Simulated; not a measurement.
# C_Si-V_C (Si site 2) axial (0) in a 96-atom cell of SiC (P6_3mc), part 2 of 2

Aim: the structure, spin and electronic states of C_Si-V_C (Si site 2) axial in SiC (P6_3mc) with charge 0. The model is a cell of 96 host atoms with 1 site emptied and 1 C put on a site of the host.

Plane-wave PAW DFT, PBE; relaxation and single points of a defect supercell.

So far. Step 2 (Relaxing the atoms, PBE): Among the atoms that came to bonding distance: C65–C80 1.58 Å (from 1.90); C88–C80 1.58 Å (from 1.90); C90–C80 1.58 Å (from 1.90).

## (3) Single point on the relaxed structure

Level of this step: plane-wave PAW DFT, PBE; single point of a neutral defect supercell on the structure relaxed with PBE.

This run also reports how far each state near the gap is spread.

The input, q0.point/input.yaml:

```yaml
crystal:
  checkpoint: "../q0.relax_smeared.run"
  host: checkpoint
basis:
  ecutwfc: 420
  xc_grid: 2
hamiltonian:
  xc: pbe
kpoints:
  mp_grid: { grid: [1, 1, 1] }
scf:
  occupations: { method: fermi_dirac, width: 0.01 }
  max_iter: 60
output:
  forces: true
  eigenvalues: true
  charged_corrections:
    epsilon: [7.02, 7.02, 7.32]
    static_epsilon: [10.34, 10.34, 11.03]
    defect_position: [0.666667, 0.5, 0.843921]
  eigenstates: { localisation: true }
  populations: true
  band_densities: [{ bands: [v1, v1] }, { bands: [c1, c1] }]
  write_density: true
  write_potential: true
  volumetric_format: npy
checkpoint:
  read: "../q0.relax_smeared.run"
  write: "../q0.point.run"
  compress: false
  write_wavefunctions: false
  write_every: 100000
```

Started as:

```console
$ dft run input.yaml --threads 4 --pin off --max-ram 9420MiB --backend cpu --events-out ev --progress --plain --runs-dir out
```

Numbers of over 12 decimals in the logs are rounded to 6 here.

The program printed:

```text
[...]
crystal.checkpoint: the structure is that of <dir>, a `relax` run, at its step 7: its result, under pbe at a charge of 0 e; 95 atoms read, 0 with a starting moment; crystal.structure_sha256 for this input is
[...]
Crystal: 95 atoms, lattice volume = 1007.783 Å³
Basis set: ecut = 420 eV, 19671 PW (Γ), exchange–correlation on 144×144×144 points (8 copies of the dense FFT grid, shifted against one another)
Bands: 285, of which v1, the nominal top of the filled ones, is band 190 counted from 1 (189 counted from 0)
Symmetry: 1 space group operations
[...]
k-points: 1
[...]
Stability of the state it starts from, as read at its close in the unpolarized treatment: not read negative (Ritz values of 1 − χ₀K, real part plus size of imaginary part, from 1.1 to 1.6, by its mixing steps under no symmetry)
[...]
SCF iter   1: F=—  HF=-41940.656964 eV  |F-HF|=—  |Δ(HF+E_count)|=         —  Δρ=1.41e-7  dr2=2.52e-10  ethr=1.00e-12  ⟨swp⟩=4.0  Hψ=671  notcnv=0
[...]
SCF iter   2: F=-41940.656964 eV  HF=-41940.656964 eV  |F-HF|=4.37e-11  |Δ(HF+E_count)|=  3.64e-11  Δρ=7.81e-8  dr2=8.37e-11  ethr=1.00e-12  ⟨swp⟩=6.0  Hψ=1192  notcnv=0
SCF 1 converged in 2 iterations: F = -41940.656964 eV  dr2 = 8.37e-11
[...]
SCF converged after 2 iterations
Free energy (F): -41940.656964 eV
[...]
Internal energy: -41940.656964 eV  (E = F + TS)
E sigma→0 (E₀):  -41940.656964 eV
Fermi energy:    10.973969 eV
[...]
--- Forces (eV/Å), atoms counted from 1 ---
  atom   1  Si     0.00179656    -0.00021680    -0.00100688
  atom   2  Si    -0.00196633     0.00207082    -0.00049022
  [... 28 atoms left out ...]
  atom  31  Si    -0.00023956     0.00264412    -0.00003147
  [... 27 atoms left out ...]
  atom  59  Si    -0.00009343    -0.00125996     0.00192724
  [... 5 atoms left out ...]
  atom  65  C      0.00700953    -0.00424201     0.00031692
  [... 13 atoms left out ...]
  atom  79  Si    -0.00259753    -0.00131592     0.00046166
  atom  80  C     -0.00219165     0.00358690    -0.00743964
  atom  81  Si     0.00018641     0.00181338    -0.00039269
  atom  82  Si     0.00306794     0.00060669     0.00297873
  [... 1 atom left out ...]
  atom  84  Si    -0.00039617     0.00461850     0.00152381
  [... 3 atoms left out ...]
  atom  88  C     -0.00586134    -0.00362178     0.00127492
  [... 1 atom left out ...]
  atom  90  C     -0.00028819     0.00507833     0.00114897
  [... 5 atoms left out ...]
  max |Σ_I F_I| component: 1.52e-5 eV/Å
--- Band table (eV) ---
[...]
--- Löwdin populations: 95 sites ---
  site symbol       q [e]
     0     Si      2.9419
     1     Si      2.9420
  [... 28 atoms left out ...]
    30     Si      2.9854
  [... 27 atoms left out ...]
    58     Si      3.1487
  [... 5 atoms left out ...]
    64      C      4.6796
  [... 13 atoms left out ...]
    78     Si      2.9855
    79      C      4.1115
    80     Si      2.9855
    81     Si      3.1482
  [... 1 atom left out ...]
    83     Si      3.1493
  [... 3 atoms left out ...]
    87      C      4.6797
  [... 1 atom left out ...]
    89      C      4.6797
  [... 5 atoms left out ...]
  spilling = 0.009907 (of n_electrons = 380.000000)
--- Band densities, each state counted as filled ---
  window                                       electrons  max residual (eV)  cut levels
  bands: [v1, v1]                               2.000000            9.2e-10           0
  bands: [c1, c1]                               2.000000             1.4e-6           0
```

Elapsed: 12 s, on 4 threads of Arm Neoverse N1, shared host; peak memory 1.1 GiB.

From eigenstates.tsv, first k-point; energies on the run's zero. The participation number counts the atoms that a state is spread over, of 95; bands count from 0.

```csv
spin,band,energy (eV),occupation,participation,largest share on,share
both,184,8.578,2.00,45.4,C18,0.05
both,185,8.578,2.00,45.4,C40,0.05
both,186,8.956,2.00,61.8,C80,0.02
both,187,9.098,2.00,55.1,C93,0.03
both,188,9.098,2.00,55.1,C67,0.03
both,189,10.708,2.00,14.5,C80,0.23
both,190,11.246,0.00,19.1,Si82,0.16
both,191,11.248,0.00,19.2,Si84,0.16
both,192,11.553,0.00,59.0,Si76,0.03
both,193,11.563,0.00,40.1,Si82,0.11
both,194,11.563,0.00,40.3,Si84,0.09
```

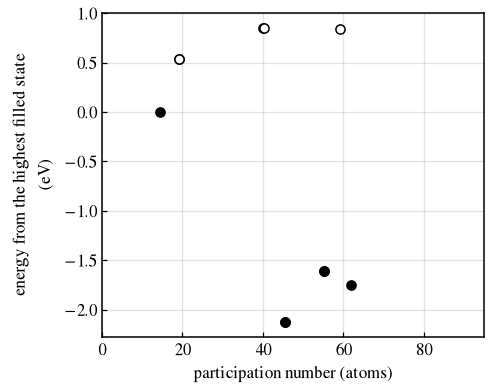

States next to the filling edge at the first k-point: energy against spread. Filled marks are occupied, open marks empty.

Under PBE at the zone centre alone, the highest filled state is spread over 14 of 95 atoms, and the lowest empty one, 0.54 eV above it, is spread over 19 of 95 atoms.

Valence electrons by atom (Löwdin), nearest atoms first, with the excess over far atoms of the same element, which can also hold differences between inequivalent host sites (the log counts sites from 0):

```csv
atom,distance from the centre (Å),electrons,excess
C80,1.53,4.111,-0.865
C90,2.23,4.680,-0.297
C88,2.24,4.680,-0.297
C65,2.24,4.680,-0.297
Si84,2.42,3.149,0.198
Si82,2.43,3.148,0.197
Si59,2.43,3.149,0.198
Si81,3.16,2.985,0.034
```

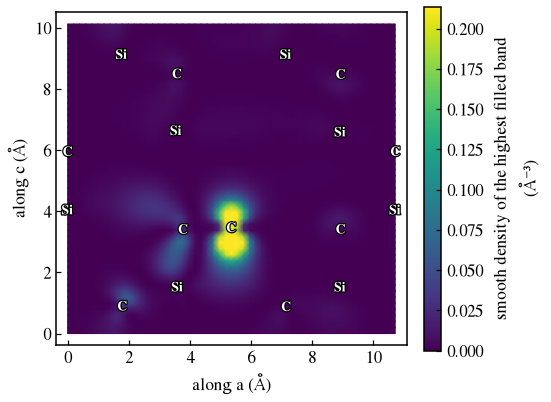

Smooth density of the highest filled band in the ac plane at fractional y = 0.500, through the centre, with atoms of Si and C within 0.45 Å of it.

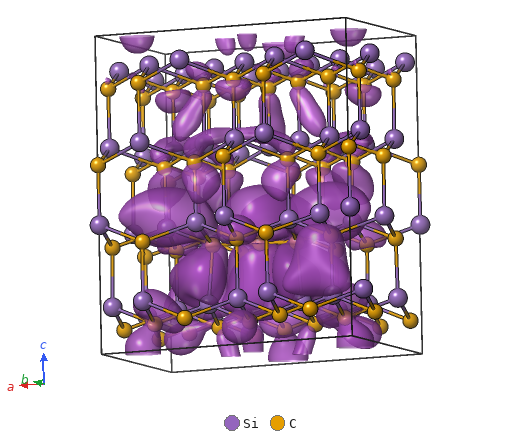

Surface of smooth density of the highest filled band = 0.0041 Å⁻³, which holds about 70 % of the integral of its size.

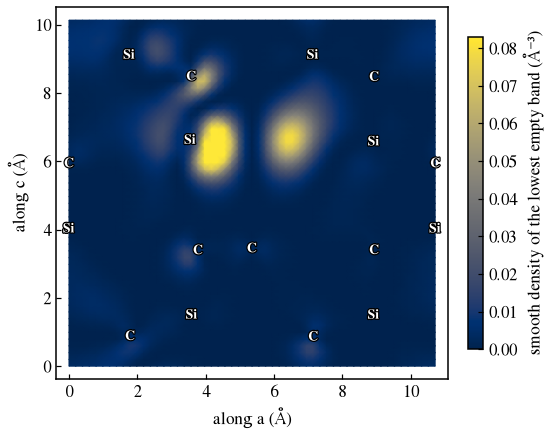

Smooth density of the lowest empty band in the ac plane at fractional y = 0.500, through the centre, with atoms of Si and C within 0.45 Å of it.

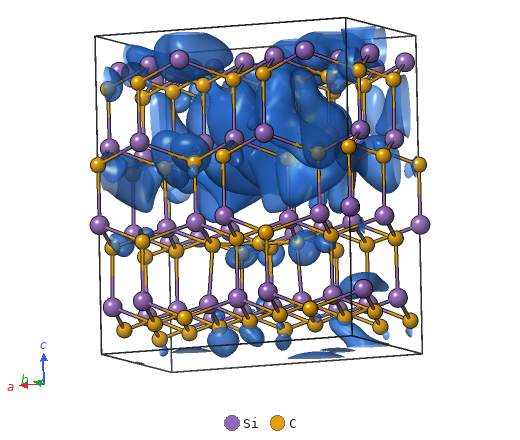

Surface of smooth density of the lowest empty band = 0.0039 Å⁻³, which holds about 70 % of the integral of its size.

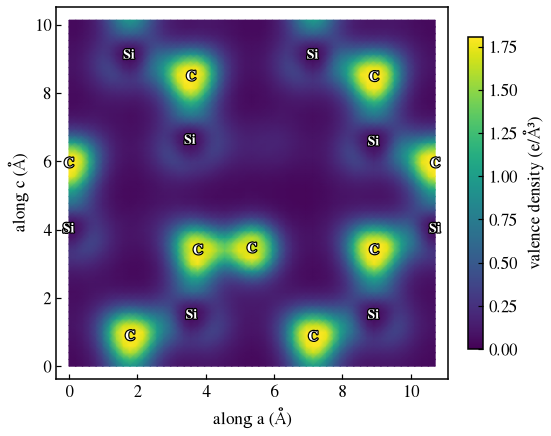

Valence density in the ac plane at fractional y = 0.500, through the centre, with atoms of Si and C within 0.45 Å of it. It is the smooth field of the valence electrons, not physical close to the nuclei.

From the caveats of place-levels on the PBE run of this state at the zone centre alone, each cut to its opening words:

- charge 0: its only k-point is the zone centre, where a defect's energies can be off by tenths of an eV or more
- charge 0: the far atoms show a dipole or second moment of the defect's charge, for which the correction takes or leaves out 0.136 eV: further moments aren't read, and [...]
- charge 0: its displacements don't fall off away from the defect: farther atoms stand 0.012 Å off the host's places

## (4) What came out

| Quantity | Value |
| --- | --- |
| charge | 0 |
| total moment | none, the run has no spin polarisation |
| energy gained in the first finished relaxation of this state as set up | 4.65 eV, from the randomly displaced start |
| largest displacement from the ideal sites | 0.58 Å |
| atoms nearest to the centre | C 1.53, C 2.23, C 2.24, C 2.24, Si 2.42, Si 2.43, Si 2.43 Å |
| highest filled state at the first k-point | spread over 14 of 95 atoms |
| lowest empty state at the first k-point | 0.54 eV above it, spread over 19 of 95 atoms |

In words: At charge 0 the cell relaxes by 4.65 eV from its start (a figure that depends in part on that start) in its first finished relaxation; after the last one (PBE) atoms stand up to 0.58 Å from the ideal sites; at the first k-point the highest filled state is spread over 14 of 95 atoms and the lowest empty one lies 0.54 eV above it. place-levels (PBE) holds charge 0 at 0 μB (lowest) and 2 μB (0.07 eV over the lowest), and puts (+1/0) at 1.64 eV above the valence top, with a gap of 2.22 eV. The energy fell by 4.648 eV from the randomly displaced start; against the sites as typed, C80 ends farthest off, by 0.58 Å, once the mean shift is taken out. Keep in mind: sampling at the zone centre alone can move energies of charged and open-shell states by tenths of an eV or more in cells of this size; PBE makes the gap too small and tends to spread out bound carriers.

[Logs are printed without paths, hosts, clocks, repeated set-up lines and the standing remarks that a program may print on its own settings, such as how far it seeks lower states.]

[Hosts, paths, dates, database ids (printed as entryN), source tags and the programs' standing remarks are cut or masked in the printed files.]

[A defect's name tells the site on which it was built; relaxed atoms can leave that site.]

[For some hosts the program warned that the k-mesh of the response run may be too coarse for force constants and the static dielectric constant; such warnings are not shown here.]
